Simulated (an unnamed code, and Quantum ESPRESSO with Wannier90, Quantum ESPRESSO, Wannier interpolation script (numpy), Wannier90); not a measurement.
**Do two codes agree on the Hall response of FeNi?**

The same cell of FeNi goes through two programs. Which numbers are robust?

Program: unnamed code, and Quantum ESPRESSO with Wannier90. Level of theory: PBE, plane waves, spinors with spin–orbit coupling; Wannier interpolation. Results are calculated unless marked as measured.

## Step 1: Starting point

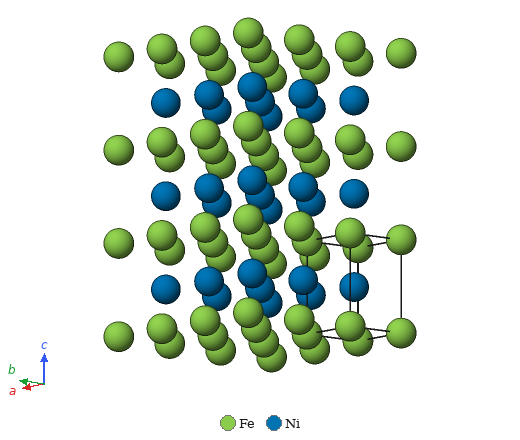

The cell as given, from a free direction (iron green, nickel blue). 3×3×3 cells are drawn. Some periodic images of atoms are drawn too.

The cell is taken from the Crystallography Open Database. 

## Step 2: The state with spin–orbit coupling, the unnamed code

Anomalous and spin Hall currents need spin–orbit coupling here, so the states are spinors from the start. The run fixes the density and the energy scale for the windows of the Wannier step. With the coupling on, the direction of the moments lowers the symmetry and decides which components may be finite. A path through the zone is solved too, as a test for the model.

Starting order: parallel moments, majority spin along (0.00, 0.00, 1.00).

Input file input.yaml:

```yaml
crystal:
  lattice:
    - [2.533, 0.0, 0.0]
    - [0.0, 2.533, 0.0]
    - [0.0, 0.0, 3.582]
  atoms:
    - { symbol: Fe, position: [0.0, 0.0, 0.0], spin: 2.8, spin_axis: [0.0, 0.0, 1.0] }
    - { symbol: Ni, position: [0.5, 0.5, 0.5], spin: 1.0, spin_axis: [0.0, 0.0, 1.0] }
kpoints:
  mp_grid: { grid: [8, 8, 6] }
  band_path:
    path:
      - [0.0, 0.0, 0.0]
      - [0.0, 0.5, 0.0]
      - [0.5, 0.5, 0.0]
      - [0.0, 0.0, 0.0]
      - [0.0, 0.0, 0.5]
      - [0.0, 0.5, 0.5]
    npoints: 15
scf:
  occupations: { method: fermi_dirac, width: 0.05 }
  n_extra_bands: 20
  max_iter: 120
hamiltonian:
  xc: pbe
  pseudopotentials: { kind: nc_fr }
magnetization:
  noncollinear: true
  spin_orbit: true
basis:
  ecutwfc: 1070.0
output:
  write_bands: true
  eigenvalues: true
checkpoint:
  write: ck
```

The run is started by

```sh
$ dft run input.yaml --threads 2 --pin off --max-ram 6144MiB --backend cpu --events-out ev --progress --plain --runs-dir out
```

Numbers of over 12 decimals in the logs are rounded to 6 here.

What it wrote:

```text
Warning: basis.ecutwfc = 1070 eV is below the records' recommended 1333.357926 eV, and the density's cutoff is lower with it unless basis.ecutrho_ratio is high enough to keep the records' density cutoff: compare with a run at a higher cutoff
scf.n_extra_bands = 20 over 34 filled bands (N_el = 34.0): the run solves 54 bands
Engine: dft, aarch64-unknown-linux-gnu
Pseudopotentials: kind: nc_fr
[...]
k-point 0: bands = [... 30 lower, 17.2703, 17.4056, 17.4850, 17.6672, 18.5150, 19.7913, 19.8681, 20.2617, ... 16 higher]
  k-point 1: bands = [... 30 lower, 17.2266, 17.2298, 17.3139, 17.6772, 18.1749, 18.8254, 19.4533, 19.6146, ... 16 higher]
  k-point 2: bands = [... 30 lower, 16.8660, 17.0107, 17.0436, 17.1582, 17.1654, 17.6991, 18.6746, 19.2287, ... 16 higher]
  k-point 59: bands = [... 30 lower, 17.2803, 17.3474, 17.6887, 18.4590, 19.3883, 20.5331, 25.4970, 25.5480, ... 16 higher]
[key lines of the parts left out:]
SCF converged after 16 iterations
Magnetization: |M| = 3.3966 μB,  M = (+0.0000, +0.0000, +3.3966) μB
Free energy (F): -7975.456747 eV
Fermi energy:    18.004455 eV
```

Wall time 2.5 min (2 threads of Arm Neoverse N1, shared host); peak memory 0.61 GiB.

Read from the output:

* Fermi energy: 18.00 eV
* magnetization: 3.397 μB

The run ends ferromagnetic, in the typed pattern.

The cutoff lies under the one recommended for these potentials, to save time; total energies need not be converged at it.

## Step 3: Wannier functions

The dense sums are done on a tight-binding model made from this coarse mesh. The frozen window covers the Fermi energy, where the model has to be best; the outer window reaches high to give the trial orbitals states to project on.

Trial orbitals: Fe 4s, Fe 4p, Fe 3d, Ni 4s, Ni 4p and Ni 3d (36 spinor functions). The windows are counted from the Fermi energy of the run before: outer to 48.0 eV above it, frozen to 3.0 eV.

input.yaml, the sections that differ from step 2:

```yaml
kpoints:
  mp_grid: { grid: [8, 8, 6] }
checkpoint:
  read: ck
  post_process_only: true
output:
  wannier:
    kmesh: [5, 5, 4]
    projections:
      - { species: Fe, l: s, shell: 4 }
      - { species: Fe, l: p, shell: 4 }
      - { species: Fe, l: d, shell: 3 }
      - { species: Ni, l: s, shell: 4 }
      - { species: Ni, l: p, shell: 4 }
      - { species: Ni, l: d, shell: 3 }
    seedname: w
    disentanglement:
      window: [9.1, 66.0]
      frozen_window: [9.1, 21.0]
      conv_tol: 1.0e-07
      mix: 1.0
    minimise: true
    conv_tol: 1.0e-05
    max_iter: 1500
    write_tb: true
    ahc: { kmesh: [20, 20, 16], sigma_tolerance_s_per_cm: 10.0 }
# crystal, scf, hamiltonian, magnetization, basis: as in step 2
```

What it wrote:

```text
[...]
Fe: the file doesn't list 4p, so it is added from the neutral free atom
Ni: the file doesn't list 4p, so it is added from the neutral free atom
[...]
Crystal: 2 atoms, lattice volume = 22.982 Å³
Basis set: ecut = 1070 eV, 1875 PW (Γ)
Bands: 54, of which v1, the nominal top of the filled ones, is band 34 counted from 1 (33 counted from 0)
Symmetry: 8 space group operations + 8 with time reversal
[...]
WARN: <dir> 304 periodic images of 292 elements of H(R) lie 4.88e-4 to 1.95e-3 Å beyond their element's nearest image, near the 9.77e-4 Å window within which an element is shared among its images; whether they share it moves the interpolated H(k) by 1.6e-2 eV (Frobenius norm, root mean square over the Brillouin zone); at the model's own mesh points H(k) does not change
[key lines of the parts left out:]
Magnetization: |M| = 3.3966 μB,  M = (-0.0000, +0.0000, +3.3966) μB
Free energy (F): -7975.456747 eV
Fermi energy:    18.004455 eV
```

Wall time 6.6 min (2 threads); peak memory 1.2 GiB.

Numbers from this step:

```
gauge-invariant spread                         : 19.83 Å²
total spread                                   : 25.31 Å²
line searches of the spread                    : 68
subspace iterations                            : 53
mean miss of frozen states between mesh points : 0.006576 eV
```

The run warns that some states missed the solver's threshold; the test on the path below shows whether that reached the model.

## Step 4: Berry-phase sums

Now the model is summed over the zone. Several meshes show the convergence; the finer ones use the symmetry of the state to skip equivalent points.

A script picks the subspace from the projections, lowers the spread by a short descent, and takes spin and orbital operators from the orthonormalised projections. Pairs of states closer than 0.02 eV are damped in the spin and orbital sums (the key broadening serves the optics alone). Meshes are rounded to multiples of the Wannier mesh, and the results are averaged over the point group, which imposes its zeros and equalities. The tops of the windows are set anew from the energies on the Wannier mesh. Vectors are given as (σ_yz, σ_zx, σ_xy). The axis is that of the majority spin, which the programs print as a positive magnetization (up less down electrons); the magnetic moment of electrons points against their spin, so papers that count along it give the other sign.

Input file berry.in:

```
seed = w
model = projections
fermi_energy = 18.00445
temperature = 200
threads = 2
electrons = 18
moments = -0.000 -0.000 2.657  0.000 0.000 0.724
meshes = 20 20 16  45 45 36  70 70 56
reduce_mesh = true
outer_window = 9.1 64.36
frozen_window = 9.1 21.00
subspace_iterations = 15
spread_steps = 150
start = atomic
broadening = 0.2
plane = -0.5 -0.0 -0.5  1 0 0  0 0 1
plane_points = 61
node_window = 0.2
node_mesh = 14
tight_binding_limit = true
bands_file = bands.tsv
path = 0 0 0  0 0.5 0  0.5 0.5 0  0 0 0  0 0 0.5  0 0.5 0.5
check_window = 1.5
```

The run is started by

```sh
$ python berry.py berry.in
```

What it wrote:

```text
Wannier interpolation of Berry-phase quantities

 bands 88, functions 36, k-points 100 (5 5 4), neighbours 6
 states in the outer window: 58 to 71; frozen: 20 to 24
 subspace: Omega_I = 20.0271 A^2 after 15 iterations; least singular value of the projections 7.46e-02; spread descent 30 steps; share on the trial orbitals 0.9902
 total spread 32.5940 A^2
   n      centre (A)                     spread (A^2)
   1    0.0000    0.0000    0.0000     1.3694
   2    0.0000    0.0000    0.0000     1.3966
   3    0.0000    0.0000    0.0000     1.5560
   4    0.0000    0.0000    0.0000     1.5925
   5    0.0000    0.0000    0.0000     1.5449
   6    0.0000    0.0000    0.0000     1.5904
[...]
sums are averaged over 16 operations of the point group (8 with time reversal)
 Fermi level of the model for 18 electrons at 200 K: 18.0666 eV (+62 meV from the typed one)

 bands on the path within 1.5 eV of the Fermi level: miss against the run's own, r.m.s. 14.3 meV, largest 107 meV (1459 levels)
 model ready after 25 s

 anomalous Hall conductivity at the Fermi level (S/cm)
   mesh            T = 0: yz          zx          xy    |  T: yz          zx          xy       seconds   points summed
   20   20   16          0.0         0.0      -132.6  |         0.0         0.0      -150.3      16.9      6400
   45   45   36          0.0         0.0      -161.7  |         0.0         0.0      -165.0      19.9      7500
   70   70   56          0.0         0.0      -144.8  |         0.0         0.0      -153.4      74.7     28800
 mesh 20 20 16: spin Hall z:xy x:yz y:zx     101.1     297.7     154.8; orbital    1467.1    2227.5    1804.1; Nernst   0.000   0.000  -0.422
 mesh 45 45 36: spin Hall z:xy x:yz y:zx     123.3     285.1     127.5; orbital    1441.2    2241.8    1793.2; Nernst   0.000   0.000  -0.309
 mesh 70 70 56: spin Hall z:xy x:yz y:zx     108.6     314.3     150.1; orbital    1454.1    2236.9    1796.5; Nernst   0.000   0.000  -0.105
 without the off-diagonal position elements, mesh 45 45 36, at T:         0.0         0.0      -159.2
 largest part removed by the averaging on the shifted mesh 20 20 16 (noise of model and mesh): ahc 28, shc 116, ohc 42

 at the Fermi level, T = 200 K: states below 18.000, density of states 1.333 /eV a cell
 anomalous Nernst conductivity yz zx xy (A/(m K)):     0.000     0.000    -0.105
 plasma energies xx yy zz (eV):    6.619    6.619    6.208
 spin moment of the model (muB):    0.000    0.000    3.376
 orbital moment about the atoms (muB):   0.0000   0.0000   0.1037
 spin Hall conductivity ((hbar/e) S/cm); rows current, columns field
   x         0.0        0.0        0.0
             0.0        0.0      314.3
             0.0     -150.1        0.0
   y         0.0        0.0     -314.3
             0.0        0.0        0.0
           150.1        0.0        0.0
   z         0.0      108.6        0.0
          -108.6        0.0        0.0
             0.0        0.0        0.0
 orbital (atom-centred) Hall conductivity ((hbar/e) S/cm); rows current, columns field
   x         0.0        0.0        0.0
             0.0        0.0     2236.9
             0.0    -1796.5        0.0
   y         0.0        0.0    -2236.9
             0.0        0.0        0.0
          1796.5        0.0        0.0
   z         0.0     1454.1        0.0
         -1454.1        0.0        0.0
             0.0        0.0        0.0
[...]
curvature map on 61 x 61 points: largest |Omega| x y z (A^2)        1.5        0.0      207.6

 touching points of neighbouring bands within 0.2 eV: 6 found (12 s; the search isn't exhaustive)
    k (fractional)              lower band  E-EF (eV)  Chern number
   0.1501  -0.4961   0.0000       17       0.072 line or unresolved
  -0.4961   0.1501   0.0000       17       0.072 line or unresolved
  -0.1500  -0.4977   0.0000       17       0.071 line or unresolved
  -0.4977  -0.1500   0.0000       17       0.071 line or unresolved
   0.1654  -0.4516   0.0000       17       0.146 line or unresolved
  -0.4516   0.1654   0.0000       17       0.146 line or unresolved

 done after 172 s
```

Wall time 2.9 min (2 threads); peak memory 0.43 GiB; 5.1 min of CPU time.

Counting electrons on the dense mesh moves the Fermi energy by +62 meV from the typed one; the mesh and smearing of the self-consistent run and the miss of the model all enter. All sums of the script use the moved value.

The model follows the run's bands within 1.5 eV of the Fermi energy to 14 meV r.m.s. and 107 meV at worst, inside the 50 and 400 meV that were set as limits.

On the meshes from coarse to fine the Hall conductivity along the spin axis at 200 K reads -150, -165 and -153 S/cm. The last step changes it by about 8 %.

On the meshes from coarse to fine the spin Hall component z:xy at 200 K reads 101, 123 and 109 (hbar/e) S/cm. The last step changes it by about 14 %, so the sum is not converged.

T = 200 K, mesh [70, 70, 56]. The anomalous Hall conductivity, xy by shift of the Fermi energy, zero at the neutral filling:

```csv
shift of the Fermi energy (eV),"anomalous Hall conductivity, xy (S/cm)"
-1.50,-177
-1.25,14.8
-1.00,-3733
-0.75,-732
-0.50,-764
-0.25,-351
0.00,-153
0.25,-40.2
0.50,295
0.75,522
1.00,-278
1.25,415
1.50,11
```

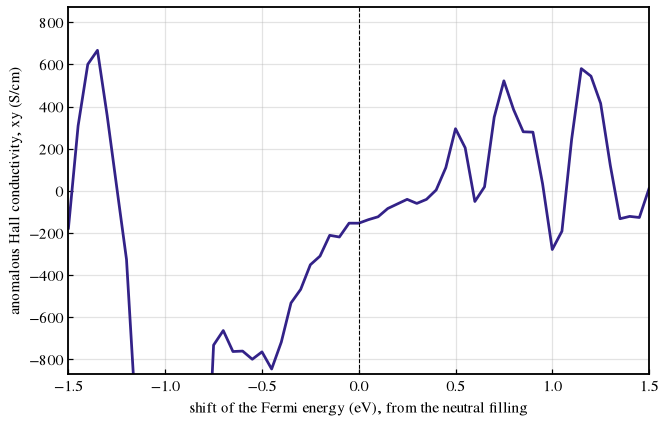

Anomalous Hall conductivity, xy, plotted against shift of the Fermi energy.

T = 200 K, mesh [70, 70, 56]. The spin Hall conductivity, z:xy by shift of the Fermi energy, zero at the neutral filling:

```csv
shift of the Fermi energy (eV),"spin Hall conductivity, z:xy ((hbar/e) S/cm)"
-1.4,97.8
-1.2,544
-1.0,852
-0.8,637
-0.6,303
-0.4,178
-0.2,139
0.0,109
0.2,91
0.4,80.8
0.6,288
0.8,405
1.0,-64
1.2,280
1.4,-114
```

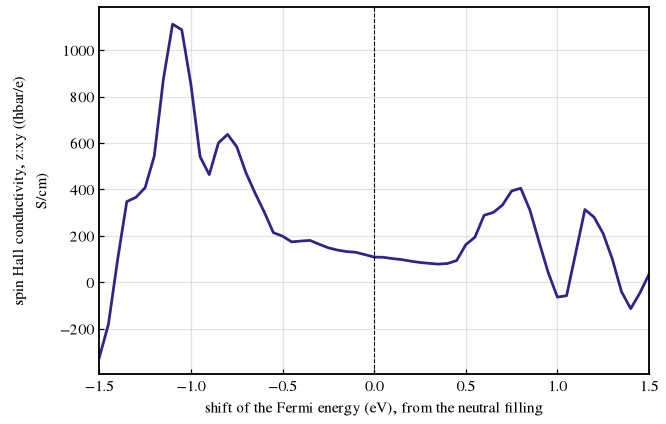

Spin Hall conductivity, z:xy, plotted against shift of the Fermi energy.

## Step 5: SCF on spinors, Quantum ESPRESSO

The second program starts from the same cell and the same pattern of moments (typed as fractions of the valence charge, somewhat larger).

Starting order: parallel moments, majority spin along (0.00, 0.00, 1.00).

Input file scf.in:

```
&control
  calculation = 'scf', prefix = 'w', outdir = './tmp', pseudo_dir = './pseudo'
/
&system
  ibrav = 0, nat = 2, ntyp = 2
  ecutwfc = 66
  occupations = 'smearing', smearing = 'fd', degauss = 0.003675
  nbnd = 55
  noncolin = .true., lspinorb = .true.
  starting_magnetization(1) = 0.262, angle1(1) = 0.0000, angle2(1) = 0.0000
  starting_magnetization(2) = 0.083, angle1(2) = 0.0000, angle2(2) = 0.0000
/
&electrons
  conv_thr = 1e-09, mixing_beta = 0.4, mixing_mode = 'plain', electron_maxstep = 100
/
CELL_PARAMETERS angstrom
 2.53300000 0.00000000 0.00000000
 0.00000000 2.53300000 0.00000000
 0.00000000 0.00000000 3.58200000
ATOMIC_SPECIES
 Fe 1.0 Fe.upf
 Ni 1.0 Ni.upf
ATOMIC_POSITIONS crystal
 Fe 0.00000000 0.00000000 0.00000000
 Ni 0.50000000 0.50000000 0.50000000
K_POINTS automatic
 10 10 8 0 0 0
```

The run is started by

```sh
$ OMP_NUM_THREADS=1 mpirun -n 2 pw.x -nk 2 -in scf.in > scf.out
```

What it wrote:

```text
[excerpt: banner, timings and solver notes left out]
Program PWSCF v.7.5 starts
     bravais-lattice index     =            0
     lattice parameter (alat)  =       4.7867  a.u.
     unit-cell volume          =     155.0931 (a.u.)^3
     number of atoms/cell      =            2
     number of atomic types    =            2
     number of electrons       =        34.00
     number of Kohn-Sham states=           55
[...]
Called by *egterg:
     Called by h_psi:
     General routines
     Parallel routines
=------------------------------------------------------------------------------=
   JOB DONE.
=------------------------------------------------------------------------------=
=------------------------------------------------------------------------------=
   JOB DONE.
=------------------------------------------------------------------------------=
[key lines of the parts left out:]
total magnetization       =     0.00    -0.00     3.38 Bohr mag/cell
!    total energy              =    -586.00882239 Ry
the Fermi energy is    18.0711 ev
convergence has been achieved in  12 iterations
```

This step gave:

```yaml
fermi_energy: 18.07 eV
magnetization: 0, 0, 3.38 μB
absolute_magnetization: 3.71 μB
```

The run ends ferromagnetic, in the typed pattern.

## Step 6: States on the Wannier mesh

This interface needs every point of a uniform mesh, without symmetry, and many empty states for the outer window.

Input file nscf.in:

```
&control
  calculation = 'nscf', prefix = 'w', outdir = './tmp', pseudo_dir = './pseudo', verbosity = 'low'
/
&system
  ibrav = 0, nat = 2, ntyp = 2
  ecutwfc = 66
  occupations = 'smearing', smearing = 'fd', degauss = 0.003675
  nbnd = 90
  noncolin = .true., lspinorb = .true.
  starting_magnetization(1) = 0.262, angle1(1) = 0.0000, angle2(1) = 0.0000
  starting_magnetization(2) = 0.083, angle1(2) = 0.0000, angle2(2) = 0.0000
  nosym = .true., noinv = .true.
/
&electrons
  conv_thr = 1e-09, mixing_beta = 0.4, mixing_mode = 'plain', electron_maxstep = 100, diago_full_acc = .true.
/
CELL_PARAMETERS angstrom
 2.53300000 0.00000000 0.00000000
 0.00000000 2.53300000 0.00000000
 0.00000000 0.00000000 3.58200000
ATOMIC_SPECIES
 Fe 1.0 Fe.upf
 Ni 1.0 Ni.upf
ATOMIC_POSITIONS crystal
 Fe 0.00000000 0.00000000 0.00000000
 Ni 0.50000000 0.50000000 0.50000000
K_POINTS crystal
100
 0.0000000000 0.0000000000 0.0000000000 0.01000000
 0.0000000000 0.0000000000 0.2500000000 0.01000000
 0.0000000000 0.0000000000 0.5000000000 0.01000000
 ... (the rest of the uniform mesh)
```

The run is started by

```sh
$ OMP_NUM_THREADS=1 mpirun -n 2 pw.x -nk 2 -in nscf.in > nscf.out
```

What it wrote:

```text
[excerpt: banner, timings and solver notes left out]
[banner, memory and clock lines left out]
     bravais-lattice index     =            0
     lattice parameter (alat)  =       4.7867  a.u.
     unit-cell volume          =     155.0931 (a.u.)^3
     number of atoms/cell      =            2
     number of atomic types    =            2
     number of electrons       =        34.00
     number of Kohn-Sham states=           90
     kinetic-energy cutoff     =      66.0000  Ry
     charge density cutoff     =     264.0000  Ry
[...]
new r_m :   0.4125 (alat units)  1.9744 (a.u.) for type    2
     The potential is recalculated from file :
     ./tmp/w.save/charge-density
     Starting wfcs are   40 randomized atomic wfcs +   50 random wfcs
     Band Structure Calculation
     End of band structure calculation
     Number of k-points >= 100: set verbosity='high' to print the bands.
     the Fermi energy is    18.0878 ev
     (compare with:    18.0711 eV, computed in scf)
     XML data file, pseudopotentials, collected wavefunctions
```

## Step 7: The interface to Wannier90

Overlaps between neighbouring points give spreads and the position operator; the spin matrices serve the spin current.

Input file pw2wan.in:

```
&inputpp
  outdir = './tmp', prefix = 'w', seedname = 'w'
  write_mmn = .true., write_amn = .true., write_spn = .true., spn_formatted = .true.
/
```

The run is started by

```sh
$ OMP_NUM_THREADS=1 mpirun -n 2 pw2wannier90.x -in pw2wan.in > pw2wannier90.out
```

What it wrote:

```text
[excerpt: banner, timings and solver notes left out]
[banner, memory and clock lines left out]
     Reading nscf_save data
     ./tmp/w.save/
     IMPORTANT: XC functional enforced from input :
     Exchange-correlation= PBE
                           (   1   4   3   4   0   0   0)
     Any further DFT definition will be discarded
     Please, verify this is what you really want
     Reading collected, re-writing distributed wavefunctions
      Spin CASE ( non-collinear )
  Wannier mode is: standalone
  -----------------
  *** Reading nnkp
  -----------------
[...]
0.000000    0.000000    0.000000  1  1  1    1.000000
[... cut ...]
  *** Compute  A projections
  Number of local k points =      100
  AMN calculated
  ---------------
  *** Compute  M
  ---------------
  Number of local k points =      100
  MMN calculated
  ------------------
  *** Compute  Spin
  ------------------
  Number of local k points =      100
  SPIN calculated
  *** Orbital terms are not computed
  *** SHC terms are not computed
  ----------------
  *** Write bands
  ----------------
  *** Plot info is not printed
  *** Parity info is not printed
  ------------
  *** Stop pp
  ------------
     Internal routines:
     Internal routines:
```

(Part 1 of 2 ends here.)

[Logs and program files are shortened in this print: banners, set-up blocks, solver, clock and traceback lines can be left out without a mark of their own.]

[Logs are printed without paths, hosts, clocks, repeated set-up lines and the standing remarks that a program may print on its own settings, such as how far it seeks lower states.]

[Hosts, paths, dates, database ids (printed as entryN), source tags and the programs' standing remarks are cut or masked in the printed files.]

[Where a cell is said to come from a database of computed structures, the database is the Materials Project.]

[Lattice constants of own cells that a recipe calls measured were typed without a cited source.]
